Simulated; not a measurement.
**Geometry relaxation of Cu12O (part 1 of 2)**

Cu12O (slab, 13 atoms in the cell), computed with DFT PBE, scalar-relativistic, plane waves, PAW, PAW set soft_1, no spin polarisation.

The structure derives from an entry of the Crystallography Open Database. The input holds or restrains some coordinates. Forces given for the steps count only the free coordinates.

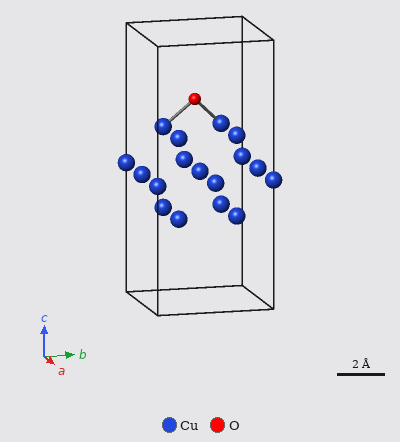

Fig. 1: The starting structure (ball-and-stick view of the cell of the calculation, with the vacuum cut short, seen slightly off an axis). An atom can appear more than once, as a periodic image.

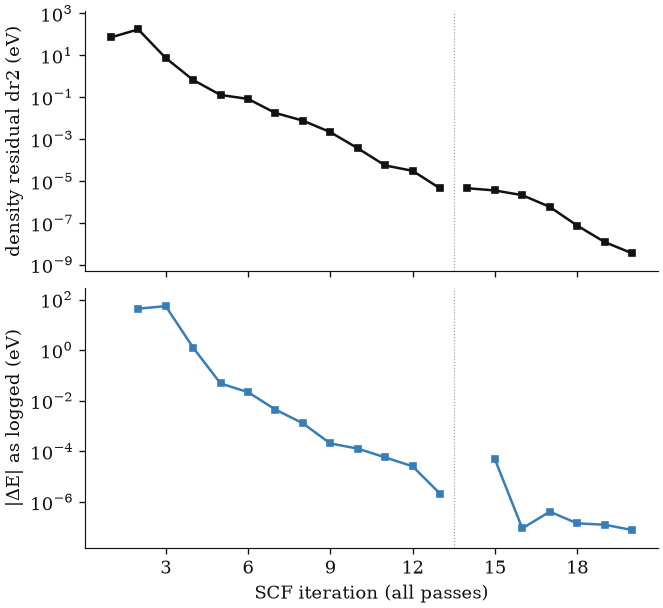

Fig. 2: Convergence of the self-consistent field: density residual dr2 and size of the energy change against the SCF iteration. The dotted lines part the SCF passes of the relaxation: geometry steps, rejected trials and re-solves on a re-selected basis. The passes take 13 and 7 iterations.

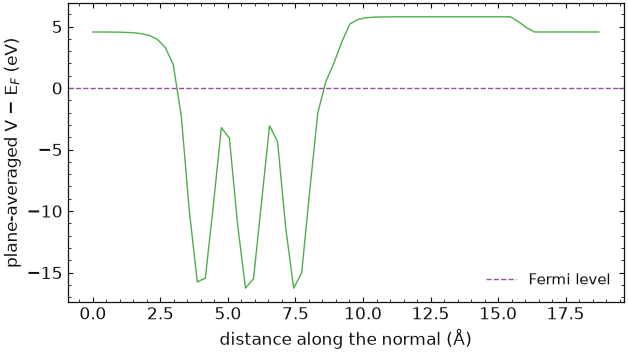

Fig. 3: Plane average of the electrostatic potential energy of an electron across the cell, from the Fermi level. The vacuum level lies 5.79 eV above the Fermi level on the upper side and 4.56 eV on the lower.

The input and output of the run follow.

### The input
```yaml
crystal:
  lattice:
    - [5.1319544654, 0.0, 0.0]
    - [0.0, 5.1319544654, 0.0]
    - [0.0, 0.0, 19.027931415]
  atoms:
    - { symbol: Cu, position: [0.25, 0.25, 0.2102172807] }
    - { symbol: Cu, position: [0.25, 0.75, 0.2102172807] }
    - { symbol: Cu, position: [0.75, 0.25, 0.2102172807] }
    - { symbol: Cu, position: [0.75, 0.75, 0.2102172807] }
    - { symbol: Cu, position: [0.0, 0.0, 0.3029241254] }
    - { symbol: Cu, position: [0.0, 0.5, 0.3029241254] }
    - { symbol: Cu, position: [0.5, 0.0, 0.3029241254] }
    - { symbol: Cu, position: [0.5, 0.5, 0.3029241254] }
    - { symbol: Cu, position: [0.25, 0.25, 0.3956253179] }
    - { symbol: Cu, position: [0.25, 0.75, 0.3956253179] }
    - { symbol: Cu, position: [0.75, 0.25, 0.3956253179] }
    - { symbol: Cu, position: [0.75, 0.75, 0.3956253179] }
    - { symbol: O, position: [0.3333333333, 0.5, 0.459878613] }
basis:
  ecutwfc: 420
kpoints:
  mp_grid: { grid: [5, 5, 1] }
hamiltonian:
  xc: pbe
  pseudopotentials: { kind: paw, paw: { folder: soft_1 } }
scf:
  occupations: { method: gaussian, width: 0.1 }
output:
  forces: true
  eigenvalues: true
relax:
  adjacent_minimum: "off"
  f_tol: 0.025
  max_steps: 16
  constraints:
    - { sites: [0, 1, 2, 3, 4, 5, 6, 7, 8, 9, 10, 11] }
    - { sites: [12], fix: xy }
efield:
  axis: 3
  dipole_correction: true
  ramp_width: 0.04
```

Launched with:
```bash
dft run input.yaml --threads 8 --pin off --max-ram 22528MiB --backend cpu --events-out ev --progress --plain --runs-dir out
```

### Output
```
Engine: dft, aarch64-unknown-linux-gnu
Pseudopotentials: kind: paw
Pseudopotential: Cu, paw, valence charge 19, recommended cutoff 420 eV (normal), [file]
Pseudopotential: O, paw, valence charge 6, recommended cutoff 420 eV (normal), [file]
Functional definition: PBE
  parameter kappa = 0.804
  parameter beta = 0.06672455060314922
  exchange = pbe_x(kappa = kappa, mu = beta*pi^2/3)
  correlation = pbe_c(beta = beta)
Crystal: 13 atoms, lattice volume = 501.138 Å³
Basis set: ecut = 420 eV, 9751 PW (Γ), exchange–correlation on 72×72×256 points (8 copies of the dense FFT grid, shifted against one another)
Bands: 141, of which v1, the nominal top of the filled ones, is band 117 counted from 1 (116 counted from 0)
Symmetry: 2 space group operations
Space group: Pm (ITA 6), of the structure as read, at distance tolerance 7.9e-5 Å
k-points: 9 of 25 (time reversal used)
Non-local potential: Cu, projectors of the file, l = 0: 3, l = 1: 2, l = 2: 3, l = 3: 1
Non-local potential: O, projectors of the file, l = 0: 2, l = 1: 2, l = 2: 1
PAW form: soft (Blöchl's): semilocal exchange-correlation on the pseudo side does not see the compensation charge
PAW one-centre angular grid: Cu, 590 points (default); XC on 64 Gauss nodes
PAW one-centre angular grid: O, 110 points (default); XC on 64 Gauss nodes
Initial density: superposition of atomic densities (neutral atoms: chi_scale 0, normalization atom)
Initial wavefunctions: pseudopotential atomic-orbital guess
Functional: x = pbe(κ = 0.804, μ = 0.2195149727645171), c = pbe(β = 0.06672455060314922)
SCF iter   1: F=—  HF=-80075.985143 eV  |F-HF|=—  |Δ(HF+E_count)|=         —  Δρ=1.44e-1  dr2=7.19e1  ethr=3.10e-3  p=-0.000 e·Å  D=-2.34e-5 V/Å  ΔV_dip=0.00 eV  dr2_dipole=9.63e-1  V_vac-E_F(+/−)=4.49/4.49 eV  ⟨swp⟩=8.6  Hψ=5649  notcnv=0  defer=47
efield: sawtooth ramp at fractional position 0.8150 (placed from the atoms, in the widest stretch of the axis that holds none; the zero of the levels goes with the place), width 0.0400; the density the first Hamiltonian is built on has a dipole p = -0.000 e·Å; the dipole correction subtracts the counter field D = -2.34e-5 V/Å, which shifts the + side's vacuum level by +0.00 eV against the − side's; the planar-averaged density in the ramp window peaks in size at 5.0e-5 e/Å³
preconditioner: auto → LDOS  [metal: Δε(μ)=0.065 eV  Ē_g=7.428 eV  σ=0.100 eV  W_gap=0.35  n_scr=110 (ndim 8)  ℏωp=19.5 eV  f_vac=0.638  D(μ)=6.35/eV (n_scr^D=28)  β→1.0]
SCF iter   2: F=—  HF=-80119.456003 eV  |F-HF|=—  |Δ(HF+E_count)|=    4.35e1  Δρ=2.45e-1  dr2=1.74e2  ethr=3.10e-3  p=-0.228 e·Å  D=-8.23e-2 V/Å  ΔV_dip=1.57 eV  dr2_dipole=1.14e-2  V_vac-E_F(+/−)=4.59/3.03 eV  ⟨swp⟩=4.0  Hψ=3791  notcnv=0  defer=151  recentre
SCF iter   3: F=—  HF=-80064.591163 eV  |F-HF|=—  |Δ(HF+E_count)|=    5.49e1  Δρ=4.72e-2  dr2=7.51e0  ethr=3.10e-3  p=-0.154 e·Å  D=-5.55e-2 V/Å  ΔV_dip=1.06 eV  dr2_dipole=3.69e-2  V_vac-E_F(+/−)=5.71/4.65 eV  ⟨swp⟩=4.0  Hψ=3298  notcnv=0  defer=150
SCF iter   4: F=—  HF=-80063.335001 eV  |F-HF|=—  |Δ(HF+E_count)|=    1.26e0  Δρ=1.27e-2  dr2=6.71e-1  ethr=3.10e-3  p=-0.178 e·Å  D=-6.44e-2 V/Å  ΔV_dip=1.23 eV  dr2_dipole=7.06e-2  V_vac-E_F(+/−)=5.75/4.53 eV  ⟨swp⟩=2.0  Hψ=2086  notcnv=0  defer=150
SCF iter   5: F=—  HF=-80063.286775 eV  |F-HF|=—  |Δ(HF+E_count)|=   4.82e-2  Δρ=4.19e-3  dr2=1.28e-1  ethr=2.87e-4  p=-0.182 e·Å  D=-6.59e-2 V/Å  ΔV_dip=1.25 eV  dr2_dipole=2.55e-2  V_vac-E_F(+/−)=5.82/4.56 eV  ⟨swp⟩=2.2  Hψ=2121  notcnv=0  defer=148
SCF iter   6: F=—  HF=-80063.308794 eV  |F-HF|=—  |Δ(HF+E_count)|=   2.20e-2  Δρ=4.34e-3  dr2=8.35e-2  ethr=5.46e-5  p=-0.176 e·Å  D=-6.37e-2 V/Å  ΔV_dip=1.21 eV  dr2_dipole=1.88e-3  V_vac-E_F(+/−)=5.78/4.57 eV  ⟨swp⟩=2.0  Hψ=1809  notcnv=0  defer=148
SCF iter   7: F=—  HF=-80063.304299 eV  |F-HF|=—  |Δ(HF+E_count)|=   4.50e-3  Δρ=1.83e-3  dr2=1.77e-2  ethr=3.57e-5  p=-0.179 e·Å  D=-6.46e-2 V/Å  ΔV_dip=1.23 eV  dr2_dipole=5.09e-4  V_vac-E_F(+/−)=5.79/4.56 eV  ⟨swp⟩=2.0  Hψ=1634  notcnv=0  defer=148
SCF iter   8: F=—  HF=-80063.303008 eV  |F-HF|=—  |Δ(HF+E_count)|=   1.29e-3  Δρ=9.25e-4  dr2=7.66e-3  ethr=7.55e-6  p=-0.180 e·Å  D=-6.50e-2 V/Å  ΔV_dip=1.24 eV  dr2_dipole=1.42e-3  V_vac-E_F(+/−)=5.80/4.56 eV  ⟨swp⟩=2.0  Hψ=1744  notcnv=0  defer=148
SCF iter   9: F=—  HF=-80063.302803 eV  |F-HF|=—  |Δ(HF+E_count)|=   2.06e-4  Δρ=4.42e-4  dr2=2.16e-3  ethr=3.27e-6  p=-0.180 e·Å  D=-6.50e-2 V/Å  ΔV_dip=1.24 eV  dr2_dipole=4.08e-4  V_vac-E_F(+/−)=5.80/4.56 eV  ⟨swp⟩=1.6  Hψ=1190  notcnv=0  defer=148
SCF iter  10: F=—  HF=-80063.302932 eV  |F-HF|=—  |Δ(HF+E_count)|=   1.29e-4  Δρ=2.32e-4  dr2=3.67e-4  ethr=9.24e-7  p=-0.180 e·Å  D=-6.48e-2 V/Å  ΔV_dip=1.23 eV  dr2_dipole=5.66e-5  V_vac-E_F(+/−)=5.79/4.56 eV  ⟨swp⟩=2.1  Hψ=1479  notcnv=0  defer=148
SCF iter  11: F=—  HF=-80063.302990 eV  |F-HF|=—  |Δ(HF+E_count)|=   5.81e-5  Δρ=1.04e-4  dr2=5.53e-5  ethr=1.57e-7  p=-0.180 e·Å  D=-6.48e-2 V/Å  ΔV_dip=1.23 eV  dr2_dipole=4.50e-6  V_vac-E_F(+/−)=5.79/4.56 eV  ⟨swp⟩=2.0  Hψ=1655  notcnv=0  defer=148
SCF iter  12: F=—  HF=-80063.303016 eV  |F-HF|=—  |Δ(HF+E_count)|=   2.58e-5  Δρ=8.25e-5  dr2=3.07e-5  ethr=6.68e-9  p=-0.180 e·Å  D=-6.49e-2 V/Å  ΔV_dip=1.23 eV  dr2_dipole=3.47e-6  V_vac-E_F(+/−)=5.79/4.56 eV  ⟨swp⟩=17.8  Hψ=7065  notcnv=0
SCF iter  13: F=-80063.303020 eV  HF=-80063.303018 eV  |F-HF|=1.47e-6  |Δ(HF+E_count)|=   2.15e-6  Δρ=2.69e-5  dr2=4.47e-6  ethr=6.68e-9  p=-0.180 e·Å  D=-6.48e-2 V/Å  ΔV_dip=1.23 eV  dr2_dipole=3.20e-7  V_vac-E_F(+/−)=5.79/4.56 eV  ⟨swp⟩=7.8  Hψ=5122  notcnv=0
WARN: efield: at this solve's end the planar-averaged density reaches 5.01e-5 e/Å³ inside the ramp window [0.7625, 0.9076] (bound 1e-5 e/Å³), and -4.80e-5 e/Å³ on another of its planes; by the running means of the window's planes the mean density over a ramp is at most 1.05e-5 e/Å³, which is held to the bound (the quickstart, § The vacuum guard, A window that rings); the window's nearer edge stands 5.76 Å from this solve's nearest atom along the axis. Its work functions, free energy, forces, stress, dipole, levels and responses can be off, and this figure does not tell by how much. A short vacuum, a low `basis.ecutwfc` or `basis.ecutrho_ratio` and negative occupations (`scf.occupations.method`) can put density there. See the manual's quickstart, § The vacuum guard
SCF 1 converged in 13 iterations: F = -80063.303020 eV  dr2 = 4.47e-6
  greatest PAW one-centre occupation: 1.000 electrons in one spin orbital (limit 2), on the Cu atom at site 11 (counted from 0), in its partial waves of l = 0
relax step   1: F+E_penalty+E_count = -80063.30301955 eV  Δ(F+E_penalty+E_count) = +0.000e0 eV  max|allowed force component| = 4.277e-3 eV/Å  Δτ_max = 0.0000 Å  (13 SCF iters, dr2 threshold 1.56e-5 eV, accepted)
Initial density: handed on by an earlier stage of this run
Initial wavefunctions: those handed on with the density
iter 1 solved again at ethr=1.93e-9 eV; its pass at ethr=3.10e-3 eV (dr2=4.51e-6 eV) is discarded
SCF iter   1: F=—  HF=-80063.302974 eV  |F-HF|=—  |Δ(HF+E_count)|=         —  Δρ=2.71e-5  dr2=4.51e-6  ethr=1.93e-9  p=-0.180 e·Å  D=-6.48e-2 V/Å  ΔV_dip=1.23 eV  dr2_dipole=3.09e-7  V_vac-E_F(+/−)=5.79/4.56 eV  ⟨swp⟩=1.0  Hψ=3006  notcnv=0
efield: sawtooth ramp at fractional position 0.8150 (handed on by an earlier solve), width 0.0400; the density the first Hamiltonian is built on has a dipole p = -0.180 e·Å; the dipole correction subtracts the counter field D = -6.48e-2 V/Å, which shifts the + side's vacuum level by +1.23 eV against the − side's; the planar-averaged density in the ramp window peaks in size at 5.0e-5 e/Å³
preconditioner: auto → LDOS  [metal: Δε(μ)=0.052 eV  Ē_g=8.174 eV  σ=0.100 eV  W_gap=0.28  n_scr=110 (ndim 8)  ℏωp=19.5 eV  f_vac=0.642  D(μ)=8.94/eV (n_scr^D=50)  β→1.0]
SCF iter   2: F=—  HF=-80063.303023 eV  |F-HF|=—  |Δ(HF+E_count)|=   4.93e-5  Δρ=3.46e-5  dr2=3.54e-6  ethr=1.93e-9  p=-0.180 e·Å  D=-6.48e-2 V/Å  ΔV_dip=1.23 eV  dr2_dipole=2.13e-8  V_vac-E_F(+/−)=5.79/4.56 eV  ⟨swp⟩=2.0  Hψ=2132  notcnv=0
SCF iter   3: F=—  HF=-80063.303023 eV  |F-HF|=—  |Δ(HF+E_count)|=   9.11e-8  Δρ=2.44e-5  dr2=2.11e-6  ethr=1.51e-9  p=-0.180 e·Å  D=-6.48e-2 V/Å  ΔV_dip=1.23 eV  dr2_dipole=6.06e-8  V_vac-E_F(+/−)=5.79/4.56 eV  ⟨swp⟩=2.0  Hψ=2178  notcnv=0
SCF iter   4: F=—  HF=-80063.303023 eV  |F-HF|=—  |Δ(HF+E_count)|=   4.16e-7  Δρ=1.19e-5  dr2=5.81e-7  ethr=9.00e-10  p=-0.180 e·Å  D=-6.48e-2 V/Å  ΔV_dip=1.23 eV  dr2_dipole=2.93e-8  V_vac-E_F(+/−)=5.79/4.56 eV  ⟨swp⟩=2.2  Hψ=1689  notcnv=0
iter 5 did not close the SCF: its close was put off until two iterations running show no level that it waits for move by more than its bar (scf_convergence_deferred on its scf_iter line)
SCF iter   5: F=-80063.303023 eV  HF=-80063.303023 eV  |F-HF|=1.64e-7  |Δ(HF+E_count)|=   1.44e-7  Δρ=3.56e-6  dr2=7.45e-8  ethr=4.27e-11  p=-0.180 e·Å  D=-6.48e-2 V/Å  ΔV_dip=1.23 eV  dr2_dipole=4.17e-9  V_vac-E_F(+/−)=5.79/4.56 eV  ⟨swp⟩=8.4  Hψ=5719  notcnv=0
iter 6 did not close the SCF: its close was put off until two iterations running show no level that it waits for move by more than its bar (scf_convergence_deferred on its scf_iter line)
SCF iter   6: F=-80063.303024 eV  HF=-80063.303023 eV  |F-HF|=9.56e-8  |Δ(HF+E_count)|=   1.27e-7  Δρ=1.41e-6  dr2=1.22e-8  ethr=3.19e-11  p=-0.180 e·Å  D=-6.48e-2 V/Å  ΔV_dip=1.23 eV  dr2_dipole=4.33e-10  V_vac-E_F(+/−)=5.79/4.56 eV  ⟨swp⟩=6.1  Hψ=4503  notcnv=0
SCF iter   7: F=-80063.303024 eV  HF=-80063.303024 eV  |F-HF|=2.51e-8  |Δ(HF+E_count)|=   7.85e-8  Δρ=9.31e-7  dr2=3.53e-9  ethr=5.20e-12  p=-0.180 e·Å  D=-6.48e-2 V/Å  ΔV_dip=1.23 eV  dr2_dipole=1.40e-11  V_vac-E_F(+/−)=5.79/4.56 eV  ⟨swp⟩=5.2  Hψ=4138  notcnv=0
WARN: efield: at this solve's end the planar-averaged density reaches 5.01e-5 e/Å³ inside the ramp window [0.7625, 0.9076] (bound 1e-5 e/Å³), and -4.79e-5 e/Å³ on another of its planes; by the running means of the window's planes the mean density over a ramp is at most 1.05e-5 e/Å³, which is held to the bound (the quickstart, § The vacuum guard, A window that rings); the window's nearer edge stands 5.76 Å from this solve's nearest atom along the axis. Its work functions, free energy, forces, stress, dipole, levels and responses can be off, and this figure does not tell by how much. A short vacuum, a low `basis.ecutwfc` or `basis.ecutrho_ratio` and negative occupations (`scf.occupations.method`) can put density there. See the manual's quickstart, § The vacuum guard
SCF 2 converged in 7 iterations: F = -80063.303024 eV  dr2 = 3.53e-9
relax step   2: F+E_penalty+E_count = -80063.30302355 eV  Δ(F+E_penalty+E_count) = -3.999e-6 eV  max|allowed force component| = 4.057e-3 eV/Å  Δτ_max = 0.0000 Å  (7 SCF iters, accepted)
SCF converged after 7 iterations
Free energy (F): -80063.303024 eV
Harris-Foulkes:  -80063.303024 eV  (|F-HF|=2.51e-8)
Internal energy: -80063.258337 eV  (E = F + TS)
E sigma→0 (E₀):  -80063.280680 eV
Entropy (-TS):   -0.044686 eV (-3.437 meV/atom)
Fermi energy:    1.129965 eV
Dipole field:    D = -0.064824 V/Å  (p = -0.179526 e·Å, saw-weighted, corrected)
Work function:   Φ+ = 5.7928 eV   Φ− = 4.5594 eV
Levels:          The Fermi level and band energies are counted from a zero that moves with the ramp; work functions are not
Vacuum region:   at the solve's end the planar-averaged density reaches 5.01e-5 e/Å³ inside the ramp window [0.7625, 0.9076] (bound 1e-5 e/Å³), and -4.79e-5 e/Å³ on another of its planes; by the running means of the window's planes the mean density over a ramp is at most 1.05e-5 e/Å³, which is held to the bound (the quickstart, § The vacuum guard, A window that rings)
```
